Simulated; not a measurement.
Single-point calculation of SiH₂F (charge +1)

System: SiH₂F, charge +1, SMILES F[SiH2+].
Method: RKS B3LYP-D4/def2-TZVPP.

The geometry is a minimum found at another level. The geometry comes from this level: PBE0-D4/def2-TZVP.

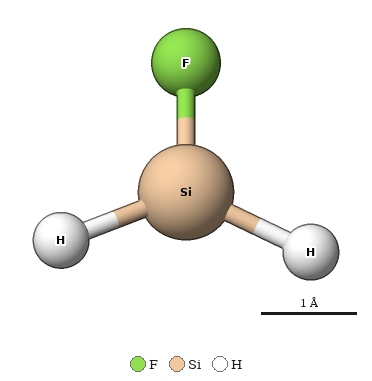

*The structure as given in the input (ball-and-stick view, seen at a tilt).*

Bond lengths as drawn: F–Si 1.54 Å and H–Si 1.47 Å.

**The input**
```yaml
crystal:
  periodic: [false, false, false]
  atoms:
    - {symbol: F, position_ang: [1.323592, 0.502282, -0.407381]}
    - {symbol: Si, position_ang: [-0.056958, -0.021538, 0.017704]}
    - {symbol: H, position_ang: [-1.199553, 0.840187, -0.312583]}
    - {symbol: H, position_ang: [-0.067080, -1.320941, 0.702271]}
basis:
  gaussian: {orbitals: def2-TZVPP}
total_charge: 1
hamiltonian: {xc: {name: B3LYP}, dispersion: d4}
```

Launch command:
```bash
dft run in.yaml --threads 2 --pin off --events-out ev --progress --plain --max-ram 4352MiB
```

**The program's output**
```
Functional definition: B3LYP
  name "B3LYP"
  cite "Stephens, Devlin, Chabalowski & Frisch, J. Phys. Chem. 98, 11623 (1994) doi:10.1021/j100096a001"
  cite "Becke, Phys. Rev. A 38, 3098 (1988) doi:10.1103/PhysRevA.38.3098"
  cite "Lee, Yang & Parr, Phys. Rev. B 37, 785 (1988) doi:10.1103/PhysRevB.37.785"
  cite "Vosko, Wilk & Nusair, Can. J. Phys. 58, 1200 (1980) doi:10.1139/p80-159"
  parameter a0 = 0.2
  parameter ax = 0.72
  parameter ac = 0.81
  exchange = (1 - a0 - ax)*slater_x + ax*b88_x + a0*exact_x
  correlation = (1 - ac)*vwn_rpa_c + ac*lyp_c
565 factors; their error is unknown
mean field evaluation 1: about -10610.0203 eV, gradient 9.1e1 eV
mean field evaluation 2: about -10532.2792 eV, gradient 2.1e2 eV
mean field evaluation 4: about -10620.9656 eV, gradient 3.5e0 eV
mean field evaluation 8: about -10620.9826 eV, gradient 2.4e-2 eV
mean field -10620.99964764 eV, -390.3145378786 hartree, gradient 5.1e-5 eV, S^2 0.000000; 0 other end points of the search recorded, 0 dependent functions left out
reference -10620.99983159 eV, -390.3145446387 hartree; 12, 12 occupied and 89, 89 virtual orbitals, 565 factors
Total energy: -10621.04305148 eV, -390.3161329405 hartree
```

**Key numbers**

| quantity | value |
| --- | --- |
| outcome | converged |
| total energy | −10621.0431 eV |
| mean-field energy | −10620.9998 eV |
| dispersion energy | −0.0432 eV |
| SCF solution under orbital rotations | stable |
| hardware | 2 threads of Arm Neoverse V2, 23 GiB of memory available, shared host |
| wall time | 0.6 s (CPU time 1.1 s) |
| peak memory | 0.12 GiB |
